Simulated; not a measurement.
# SiN₂H (quartet): wB97M-V, B2PLYP, RPA-PBE over vertical spin and charge gaps and displaced geometries, cc-pVDZ

Aim: run SiN₂H (quartet) with these functionals over vertical spin and charge gaps and displaced geometries, and hold them against the top wave-function level at the same points.

Computed with an electronic-structure code, Gaussian basis. Level: cc-pVDZ, all electrons in the functionals, frozen cores in the correlation of double hybrids and RPA.

The runs, in order: wB97M-V, B2PLYP, RPA-PBE, at charge 0, quartet; charge 0, doublet; charge 0, sextet; charge 1, triplet; charge 1, quintet; displaced geometry v1; displaced geometry v2.

25 further runs of the same task are left out: 5 for a known fault of the program, 8 that didn't finish, 12 set aside as unsound or not needed. Runs told in other sessions of the task aren't counted.

### 1 What is computed

The geometry is a PBE0/def2-TZVP stationary point (not a proven minimum).

4 atoms, charge 0, spin multiplicity 4.

Atoms are counted from 1 here; the program's logs count them from 0.

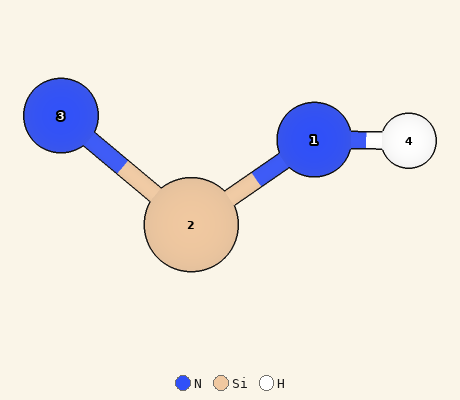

The structure; nitrogen blue, silicon light orange, hydrogen white; atoms are numbered from 1 in the order of the file.

No dispersion term is added; wB97M-V holds VV10 nonlocal correlation.

The geometry shown and the zero of energy belong to the point charge 0, quartet. The yardstick, UCCSD(T), and other wave-function levels (R restricted, U unrestricted, valence and pair active spaces) come from earlier runs.

### 2 wB97M-V, charge 0, quartet

The input, in.yaml:

```yaml
crystal:
  periodic: [false, false, false]
  atoms:
    - {symbol: N, position_ang: [0.000000, -0.484969, 1.254083]}
    - {symbol: Si, position_ang: [0.000000, 0.524235, 0.018749]}
    - {symbol: N, position_ang: [0.000000, -0.526367, -1.454098]}
    - {symbol: H, position_ang: [0.000000, -0.553520, 2.257049]}
basis:
  gaussian: {orbitals: cc-pVDZ}
magnetization: {spin_polarized: true, initial_magnetization: 3}
hamiltonian: {xc: {name: wB97M-V}}
output: {orbitals: {seedname: orbitals}}
```

Command:

```bash
> dft run in.yaml --threads 1 --pin off --events-out ev --progress --plain --max-ram 2393MiB
```

What it wrote, cut to the lines that bear on the results:

```text
Functional definition: wB97M-V
  name "wB97M-V"
  cite "Mardirossian & Head-Gordon, J. Chem. Phys. 144, 214110 (2016) doi:10.1063/1.4952647"
  cite "Becke, J. Chem. Phys. 107, 8554 (1997) doi:10.1063/1.475007"
  cite "Vydrov & Van Voorhis, J. Chem. Phys. 133, 244103 (2010) doi:10.1063/1.3521275"
  # Of w^i u^j: cxij and so on, Table III.
[...]
  gx(w, u) = 1 - cx + cx01*u + cx10*w
  gss(w, u) = css00 + css04*u^4 + css10*w + css20*w^2 + css43*w^4*u^3
  gos(w, u) = cos00 + cos10*w + (cos20 + cos21*u)*w^2 + (cos60 + cos61*u)*w^6
[...]
      + integral(e_c_pw_mod_opposite_spin*gos(b97_w_opposite, b97_u_opposite)) + vv10(b, c)
501 factors; integrals over basis functions are off by at most 1.3e-3 eV
143 factors; integrals over basis functions are off by at most 6.3e-6 eV
[...]
mean field -10867.44651019 eV, -399.3712930297 hartree, gradient 7.5e-5 eV, S^2 3.781484; 1 other end points of the search recorded, 0 dependent functions left out
reference -10867.44653996 eV, -399.3712941236 hartree; 16, 13 occupied and 35, 38 virtual orbitals, 501 factors
Total energy: -10867.44653996 eV, -399.3712941236 hartree
```

Wall time 9.5 s (1 thread of Arm Neoverse V1, shared host).

From the report: ⟨S²⟩ of the determinant 3.781 (pure quartet: 3.75).

### 3 wB97M-V, charge 0, doublet

in.yaml: that of step 2 with these lines changed.

```diff
@@ -9,4 +9,4 @@
   gaussian: {orbitals: cc-pVDZ}
-magnetization: {spin_polarized: true, initial_magnetization: 3}
+magnetization: {spin_polarized: true, initial_magnetization: 1}
 hamiltonian: {xc: {name: wB97M-V}}
-output: {orbitals: {seedname: orbitals}}
+output: {forces: true, orbitals: {seedname: orbitals}}
```

Same command.

What it wrote, cut to the lines that bear on the results:

```text
Functional definition: wB97M-V
  name "wB97M-V"
  cite "Mardirossian & Head-Gordon, J. Chem. Phys. 144, 214110 (2016) doi:10.1063/1.4952647"
  cite "Becke, J. Chem. Phys. 107, 8554 (1997) doi:10.1063/1.475007"
  cite "Vydrov & Van Voorhis, J. Chem. Phys. 133, 244103 (2010) doi:10.1063/1.3521275"
  # Of w^i u^j: cxij and so on, Table III.
[...]
  gx(w, u) = 1 - cx + cx01*u + cx10*w
  gss(w, u) = css00 + css04*u^4 + css10*w + css20*w^2 + css43*w^4*u^3
  gos(w, u) = cos00 + cos10*w + (cos20 + cos21*u)*w^2 + (cos60 + cos61*u)*w^6
[...]
      + integral(e_c_pw_mod_opposite_spin*gos(b97_w_opposite, b97_u_opposite)) + vv10(b, c)
501 factors; integrals over basis functions are off by at most 1.3e-3 eV
143 factors; integrals over basis functions are off by at most 6.3e-6 eV
[...]
mean field -10867.20367542 eV, -399.3623690165 hartree, gradient 2.0e-5 eV, S^2 1.683954; 13 other end points of the search recorded, 0 dependent functions left out
[...]
reference -10867.20370532 eV, -399.3623701151 hartree; 15, 14 occupied and 36, 37 virtual orbitals, 501 factors
Total energy: -10867.20370532 eV, -399.3623701151 hartree
Atom 0 at     0.000000    -0.484969     1.254083 Å, force     0.000000    -0.689049     0.672468 eV/Å
Atom 1 at     0.000000     0.524235     0.018749 Å, force     0.000000     0.021185    -0.851036 eV/Å
Atom 2 at     0.000000    -0.526367    -1.454098 Å, force     0.000000     0.409958    -0.243969 eV/Å
Atom 3 at     0.000000    -0.553520     2.257049 Å, force     0.000000     0.257906     0.422538 eV/Å
Dipole moment:    -0.000000     0.292826     0.334047 e Å
```

It took 68 s on 1 thread of Arm Neoverse V1, shared host.

From the report: ⟨S²⟩ of the determinant 1.684 (pure doublet: 0.75). The determinant of wB97M-V (⟨S²⟩ 1.68) is far from a pure spin state, so its energy mixes those of several spin states; that is harmless only where they are near-degenerate.

From charge 0, quartet: +5.6 kcal/mol.

### 4 wB97M-V, charge 0, sextet

in.yaml: that of step 3 with these lines changed.

```diff
@@ -9,4 +9,4 @@
   gaussian: {orbitals: cc-pVDZ}
-magnetization: {spin_polarized: true, initial_magnetization: 1}
+magnetization: {spin_polarized: true, initial_magnetization: 5}
 hamiltonian: {xc: {name: wB97M-V}}
-output: {forces: true, orbitals: {seedname: orbitals}}
+output: {orbitals: {seedname: orbitals}}
```

Launched as before.

What it wrote, cut to the lines that bear on the results:

```text
Functional definition: wB97M-V
  name "wB97M-V"
  cite "Mardirossian & Head-Gordon, J. Chem. Phys. 144, 214110 (2016) doi:10.1063/1.4952647"
  cite "Becke, J. Chem. Phys. 107, 8554 (1997) doi:10.1063/1.475007"
  cite "Vydrov & Van Voorhis, J. Chem. Phys. 133, 244103 (2010) doi:10.1063/1.3521275"
  # Of w^i u^j: cxij and so on, Table III.
[...]
  gx(w, u) = 1 - cx + cx01*u + cx10*w
  gss(w, u) = css00 + css04*u^4 + css10*w + css20*w^2 + css43*w^4*u^3
  gos(w, u) = cos00 + cos10*w + (cos20 + cos21*u)*w^2 + (cos60 + cos61*u)*w^6
[...]
      + integral(e_c_pw_mod_opposite_spin*gos(b97_w_opposite, b97_u_opposite)) + vv10(b, c)
501 factors; integrals over basis functions are off by at most 1.3e-3 eV
143 factors; integrals over basis functions are off by at most 6.3e-6 eV
[...]
mean field -10863.04958826 eV, -399.2097091290 hartree, gradient 2.0e-5 eV, S^2 8.761437; 2 other end points of the search recorded, 0 dependent functions left out
reference -10863.04961699 eV, -399.2097101849 hartree; 17, 12 occupied and 34, 39 virtual orbitals, 501 factors
Total energy: -10863.04961699 eV, -399.2097101849 hartree
```

It took 20 s on 1 thread of Arm Neoverse V1, shared host.

From the report: ⟨S²⟩ of the determinant 8.761 (pure sextet: 8.75).

From charge 0, quartet: +101.4 kcal/mol.

### 5 wB97M-V, charge 1, triplet

in.yaml: that of step 4 with these lines changed.

```diff
@@ -9,3 +9,4 @@
   gaussian: {orbitals: cc-pVDZ}
-magnetization: {spin_polarized: true, initial_magnetization: 5}
+total_charge: 1
+magnetization: {spin_polarized: true, initial_magnetization: 2}
 hamiltonian: {xc: {name: wB97M-V}}
```

Same command.

What it wrote, cut to the lines that bear on the results:

```text
Functional definition: wB97M-V
  name "wB97M-V"
  cite "Mardirossian & Head-Gordon, J. Chem. Phys. 144, 214110 (2016) doi:10.1063/1.4952647"
  cite "Becke, J. Chem. Phys. 107, 8554 (1997) doi:10.1063/1.475007"
  cite "Vydrov & Van Voorhis, J. Chem. Phys. 133, 244103 (2010) doi:10.1063/1.3521275"
  # Of w^i u^j: cxij and so on, Table III.
[...]
  gx(w, u) = 1 - cx + cx01*u + cx10*w
  gss(w, u) = css00 + css04*u^4 + css10*w + css20*w^2 + css43*w^4*u^3
  gos(w, u) = cos00 + cos10*w + (cos20 + cos21*u)*w^2 + (cos60 + cos61*u)*w^6
[...]
      + integral(e_c_pw_mod_opposite_spin*gos(b97_w_opposite, b97_u_opposite)) + vv10(b, c)
501 factors; integrals over basis functions are off by at most 1.3e-3 eV
143 factors; integrals over basis functions are off by at most 6.3e-6 eV
[...]
mean field -10858.24495249 eV, -399.0331420212 hartree, gradient 2.6e-5 eV, S^2 2.304904; 6 other end points of the search recorded, 0 dependent functions left out
reference -10858.24498238 eV, -399.0331431196 hartree; 15, 13 occupied and 36, 38 virtual orbitals, 501 factors
Total energy: -10858.24498238 eV, -399.0331431196 hartree
```

Wall time 21 s (1 thread of Arm Neoverse V1, shared host).

From the report: ⟨S²⟩ of the determinant 2.305 (pure triplet: 2.00).

From charge 0, quartet: +212.2 kcal/mol.

### 6 wB97M-V, charge 1, quintet

in.yaml: that of step 5 with these lines changed.

```diff
@@ -10,3 +10,3 @@
 total_charge: 1
-magnetization: {spin_polarized: true, initial_magnetization: 2}
+magnetization: {spin_polarized: true, initial_magnetization: 4}
 hamiltonian: {xc: {name: wB97M-V}}
```

The command is unchanged.

What it wrote, cut to the lines that bear on the results:

```text
Functional definition: wB97M-V
  name "wB97M-V"
  cite "Mardirossian & Head-Gordon, J. Chem. Phys. 144, 214110 (2016) doi:10.1063/1.4952647"
  cite "Becke, J. Chem. Phys. 107, 8554 (1997) doi:10.1063/1.475007"
  cite "Vydrov & Van Voorhis, J. Chem. Phys. 133, 244103 (2010) doi:10.1063/1.3521275"
  # Of w^i u^j: cxij and so on, Table III.
[...]
  gx(w, u) = 1 - cx + cx01*u + cx10*w
  gss(w, u) = css00 + css04*u^4 + css10*w + css20*w^2 + css43*w^4*u^3
  gos(w, u) = cos00 + cos10*w + (cos20 + cos21*u)*w^2 + (cos60 + cos61*u)*w^6
[...]
      + integral(e_c_pw_mod_opposite_spin*gos(b97_w_opposite, b97_u_opposite)) + vv10(b, c)
501 factors; integrals over basis functions are off by at most 1.3e-3 eV
143 factors; integrals over basis functions are off by at most 6.3e-6 eV
[...]
mean field -10857.23331503 eV, -398.9959650303 hartree, gradient 3.5e-6 eV, S^2 6.015457; 4 other end points of the search recorded, 0 dependent functions left out
reference -10857.23334388 eV, -398.9959660904 hartree; 16, 12 occupied and 35, 39 virtual orbitals, 501 factors
Total energy: -10857.23334388 eV, -398.9959660904 hartree
```

Wall time 22 s (1 thread of Arm Neoverse V1, shared host).

From the report: ⟨S²⟩ of the determinant 6.015 (pure quintet: 6.00).

From charge 0, quartet: +235.5 kcal/mol.

### 7 wB97M-V, displaced geometry v1

The input, in.yaml:

```yaml
crystal:
  periodic: [false, false, false]
  atoms:
    - {symbol: N, position_ang: [-0.010168, -0.487271, 1.273179]}
    - {symbol: Si, position_ang: [-0.011001, 0.505790, 0.026691]}
    - {symbol: N, position_ang: [0.036963, -0.485502, -1.488769]}
    - {symbol: H, position_ang: [-0.065814, -0.575469, 2.252181]}
basis:
  gaussian: {orbitals: cc-pVDZ}
magnetization: {spin_polarized: true, initial_magnetization: 3}
hamiltonian: {xc: {name: wB97M-V}}
output: {forces: true, orbitals: {seedname: orbitals}}
```

Same command.

What it wrote, cut to the lines that bear on the results:

```text
Functional definition: wB97M-V
  name "wB97M-V"
  cite "Mardirossian & Head-Gordon, J. Chem. Phys. 144, 214110 (2016) doi:10.1063/1.4952647"
  cite "Becke, J. Chem. Phys. 107, 8554 (1997) doi:10.1063/1.475007"
  cite "Vydrov & Van Voorhis, J. Chem. Phys. 133, 244103 (2010) doi:10.1063/1.3521275"
  # Of w^i u^j: cxij and so on, Table III.
[...]
  gx(w, u) = 1 - cx + cx01*u + cx10*w
  gss(w, u) = css00 + css04*u^4 + css10*w + css20*w^2 + css43*w^4*u^3
  gos(w, u) = cos00 + cos10*w + (cos20 + cos21*u)*w^2 + (cos60 + cos61*u)*w^6
[...]
      + integral(e_c_pw_mod_opposite_spin*gos(b97_w_opposite, b97_u_opposite)) + vv10(b, c)
501 factors; integrals over basis functions are off by at most 1.2e-3 eV
143 factors; integrals over basis functions are off by at most 5.5e-6 eV
[...]
mean field -10867.42059005 eV, -399.3703404820 hartree, gradient 5.0e-5 eV, S^2 3.780128; 2 other end points of the search recorded, 0 dependent functions left out
[...]
reference -10867.42061988 eV, -399.3703415784 hartree; 16, 13 occupied and 35, 38 virtual orbitals, 501 factors
Total energy: -10867.42061988 eV, -399.3703415784 hartree
Atom 0 at    -0.010168    -0.487271     1.273179 Å, force     0.033953    -0.312367    -1.033424 eV/Å
Atom 1 at    -0.011001     0.505790     0.026691 Å, force    -0.021175     1.019776     0.185237 eV/Å
Atom 2 at     0.036963    -0.485502    -1.488769 Å, force     0.031752    -0.540624    -0.559965 eV/Å
Atom 3 at    -0.065814    -0.575469     2.252181 Å, force    -0.044530    -0.166785     1.408152 eV/Å
Dipole moment:    -0.022699     0.230240     0.254057 e Å
```

Wall time 11 s (1 thread of Arm Neoverse V1, shared host).

From the report: ⟨S²⟩ of the determinant 3.780 (pure quartet: 3.75).

From charge 0, quartet: +0.6 kcal/mol.

### 8 wB97M-V, displaced geometry v2

The input, in.yaml:

```yaml
crystal:
  periodic: [false, false, false]
  atoms:
    - {symbol: N, position_ang: [0.102823, -0.481789, 1.247162]}
    - {symbol: Si, position_ang: [-0.062051, 0.535789, 0.023422]}
    - {symbol: N, position_ang: [0.014569, -0.547237, -1.457605]}
    - {symbol: H, position_ang: [0.097678, -0.629659, 2.271756]}
basis:
  gaussian: {orbitals: cc-pVDZ}
magnetization: {spin_polarized: true, initial_magnetization: 3}
hamiltonian: {xc: {name: wB97M-V}}
output: {forces: true, orbitals: {seedname: orbitals}}
```

Same command.

What it wrote, cut to the lines that bear on the results:

```text
Functional definition: wB97M-V
  name "wB97M-V"
  cite "Mardirossian & Head-Gordon, J. Chem. Phys. 144, 214110 (2016) doi:10.1063/1.4952647"
  cite "Becke, J. Chem. Phys. 107, 8554 (1997) doi:10.1063/1.475007"
  cite "Vydrov & Van Voorhis, J. Chem. Phys. 133, 244103 (2010) doi:10.1063/1.3521275"
  # Of w^i u^j: cxij and so on, Table III.
[...]
  gx(w, u) = 1 - cx + cx01*u + cx10*w
  gss(w, u) = css00 + css04*u^4 + css10*w + css20*w^2 + css43*w^4*u^3
  gos(w, u) = cos00 + cos10*w + (cos20 + cos21*u)*w^2 + (cos60 + cos61*u)*w^6
[...]
      + integral(e_c_pw_mod_opposite_spin*gos(b97_w_opposite, b97_u_opposite)) + vv10(b, c)
501 factors; integrals over basis functions are off by at most 1.5e-3 eV
143 factors; integrals over basis functions are off by at most 5.8e-6 eV
[...]
mean field -10867.45781419 eV, -399.3717084439 hartree, gradient 1.3e-5 eV, S^2 3.782534; 2 other end points of the search recorded, 0 dependent functions left out
[...]
reference -10867.45784400 eV, -399.3717095395 hartree; 16, 13 occupied and 35, 38 virtual orbitals, 501 factors
Total energy: -10867.45784400 eV, -399.3717095395 hartree
Atom 0 at     0.102823    -0.481789     1.247162 Å, force    -0.012803    -0.487068     1.349726 eV/Å
Atom 1 at    -0.062051     0.535789     0.023422 Å, force    -0.066384     0.601022    -0.033810 eV/Å
Atom 2 at     0.014569    -0.547237    -1.457605 Å, force     0.032798    -0.264107    -0.333431 eV/Å
Atom 3 at     0.097678    -0.629659     2.271756 Å, force     0.046389     0.150153    -0.982485 eV/Å
Dipole moment:    -0.036466     0.224708     0.277618 e Å
```

It took 14 s on 1 thread of Arm Neoverse V1, shared host.

From the report: ⟨S²⟩ of the determinant 3.783 (pure quartet: 3.75).

From charge 0, quartet: -0.3 kcal/mol.

### 9 B2PLYP, charge 0, quartet

The input, in.yaml:

```yaml
crystal:
  periodic: [false, false, false]
  atoms:
    - {symbol: N, position_ang: [0.000000, -0.484969, 1.254083]}
    - {symbol: Si, position_ang: [0.000000, 0.524235, 0.018749]}
    - {symbol: N, position_ang: [0.000000, -0.526367, -1.454098]}
    - {symbol: H, position_ang: [0.000000, -0.553520, 2.257049]}
basis:
  gaussian: {orbitals: cc-pVDZ}
magnetization: {spin_polarized: true, initial_magnetization: 3}
hamiltonian: {xc: {name: B2PLYP}}
correlation: {electrons: outside_noble_gas}
```

Same command.

What it wrote, cut to the lines that bear on the results:

```text
Functional definition: B2PLYP
  name "B2PLYP"
  cite "Grimme, J. Chem. Phys. 124, 034108 (2006) doi:10.1063/1.2148954"
  cite "Becke, Phys. Rev. A 38, 3098 (1988) doi:10.1103/PhysRevA.38.3098"
  cite "Lee, Yang & Parr, Phys. Rev. B 37, 785 (1988) doi:10.1103/PhysRevB.37.785"
[...]
501 factors; integrals over basis functions are off by at most 1.3e-3 eV
[...]
mean field -10859.54713070 eV, -399.0809961877 hartree, gradient 3.9e-6 eV, S^2 3.812795; 5 other end points of the search recorded, 0 dependent functions left out
7 core orbitals not correlated: weight in the atoms' cores, before any rotation towards them, 1.000 or more for the frozen orbitals, at most 0.000 for the correlated occupied ones
reference -10859.54724599 eV, -399.0810004247 hartree; 9, 6 occupied and 35, 38 virtual orbitals, 501 factors
second order -11.78510706 eV of doubles, -0.00000000 eV of singles
Total energy: -10862.72922490 eV, -399.1979359927 hartree
```

Run time: 3.8 s. Hardware: 1 thread of Arm Neoverse V1, shared host.

From the report: ⟨S²⟩ of the determinant 3.813 (pure quartet: 3.75).

### 10 B2PLYP, charge 0, doublet

in.yaml: that of step 9 with these lines changed.

```diff
@@ -9,3 +9,3 @@
   gaussian: {orbitals: cc-pVDZ}
-magnetization: {spin_polarized: true, initial_magnetization: 3}
+magnetization: {spin_polarized: true, initial_magnetization: 1}
 hamiltonian: {xc: {name: B2PLYP}}
```

Launched as before.

What it wrote, cut to the lines that bear on the results:

```text
Functional definition: B2PLYP
  name "B2PLYP"
  cite "Grimme, J. Chem. Phys. 124, 034108 (2006) doi:10.1063/1.2148954"
  cite "Becke, Phys. Rev. A 38, 3098 (1988) doi:10.1103/PhysRevA.38.3098"
  cite "Lee, Yang & Parr, Phys. Rev. B 37, 785 (1988) doi:10.1103/PhysRevB.37.785"
[...]
501 factors; integrals over basis functions are off by at most 1.3e-3 eV
[...]
mean field -10859.33048180 eV, -399.0730344874 hartree, gradient 6.7e-6 eV, S^2 1.745751; 18 other end points of the search recorded, 0 dependent functions left out
7 core orbitals not correlated: weight in the atoms' cores, before any rotation towards them, 1.000 or more for the frozen orbitals, at most 0.000 for the correlated occupied ones
reference -10859.33059752 eV, -399.0730387401 hartree; 8, 7 occupied and 36, 37 virtual orbitals, 501 factors
second order -11.71329471 eV of doubles, -0.00000000 eV of singles
Total energy: -10862.49318709 eV, -399.1892617631 hartree
```

It took 22 s on 1 thread of Arm Neoverse V1, shared host.

From the report: ⟨S²⟩ of the determinant 1.746 (pure doublet: 0.75). The determinant of B2PLYP (⟨S²⟩ 1.75) is far from a pure spin state, so its energy mixes those of several spin states; that is harmless only where they are near-degenerate.

From charge 0, quartet: +5.4 kcal/mol.

### 11 B2PLYP, charge 0, sextet

in.yaml: that of step 10 with these lines changed.

```diff
@@ -9,3 +9,3 @@
   gaussian: {orbitals: cc-pVDZ}
-magnetization: {spin_polarized: true, initial_magnetization: 1}
+magnetization: {spin_polarized: true, initial_magnetization: 5}
 hamiltonian: {xc: {name: B2PLYP}}
```

Same command.

What it wrote, cut to the lines that bear on the results:

```text
Functional definition: B2PLYP
  name "B2PLYP"
  cite "Grimme, J. Chem. Phys. 124, 034108 (2006) doi:10.1063/1.2148954"
  cite "Becke, Phys. Rev. A 38, 3098 (1988) doi:10.1103/PhysRevA.38.3098"
  cite "Lee, Yang & Parr, Phys. Rev. B 37, 785 (1988) doi:10.1103/PhysRevB.37.785"
[...]
501 factors; integrals over basis functions are off by at most 1.3e-3 eV
[...]
mean field -10855.92691549 eV, -398.9479557326 hartree, gradient 2.5e-6 eV, S^2 8.770069; 4 other end points of the search recorded, 0 dependent functions left out
7 core orbitals not correlated: weight in the atoms' cores, before any rotation towards them, 1.000 or more for the frozen orbitals, at most 0.000 for the correlated occupied ones
reference -10855.92702515 eV, -398.9479597625 hartree; 10, 5 occupied and 34, 39 virtual orbitals, 501 factors
second order -9.33106666 eV of doubles, -0.00000000 eV of singles
Total energy: -10858.44641314 eV, -399.0405455637 hartree
```

Run time: 4.4 s. Hardware: 1 thread of Arm Neoverse V1, shared host.

From the report: ⟨S²⟩ of the determinant 8.770 (pure sextet: 8.75).

From charge 0, quartet: +98.8 kcal/mol.

### 12 B2PLYP, charge 1, triplet

in.yaml: that of step 11 with these lines changed.

```diff
@@ -9,3 +9,4 @@
   gaussian: {orbitals: cc-pVDZ}
-magnetization: {spin_polarized: true, initial_magnetization: 5}
+total_charge: 1
+magnetization: {spin_polarized: true, initial_magnetization: 2}
 hamiltonian: {xc: {name: B2PLYP}}
```

Launched as before.

What it wrote, cut to the lines that bear on the results:

```text
Functional definition: B2PLYP
  name "B2PLYP"
  cite "Grimme, J. Chem. Phys. 124, 034108 (2006) doi:10.1063/1.2148954"
  cite "Becke, Phys. Rev. A 38, 3098 (1988) doi:10.1103/PhysRevA.38.3098"
  cite "Lee, Yang & Parr, Phys. Rev. B 37, 785 (1988) doi:10.1103/PhysRevB.37.785"
[...]
501 factors; integrals over basis functions are off by at most 1.3e-3 eV
[...]
mean field -10850.61568013 eV, -398.7527714334 hartree, gradient 5.2e-6 eV, S^2 2.685311; 7 other end points of the search recorded, 0 dependent functions left out
7 core orbitals not correlated: weight in the atoms' cores, before any rotation towards them, 1.000 or more for the frozen orbitals, at most 0.000 for the correlated occupied ones
reference -10850.61578599 eV, -398.7527753236 hartree; 8, 6 occupied and 36, 38 virtual orbitals, 501 factors
second order -10.46577945 eV of doubles, -0.00000000 eV of singles
Total energy: -10853.44154644 eV, -398.8566201048 hartree
```

It took 8 s on 1 thread of Arm Neoverse V1, shared host.

From the report: ⟨S²⟩ of the determinant 2.685 (pure triplet: 2.00). The determinant of B2PLYP (⟨S²⟩ 2.69) is far from a pure spin state, so its energy mixes those of several spin states; that is harmless only where they are near-degenerate.

From charge 0, quartet: +214.2 kcal/mol.

[end of part 1 of 2]
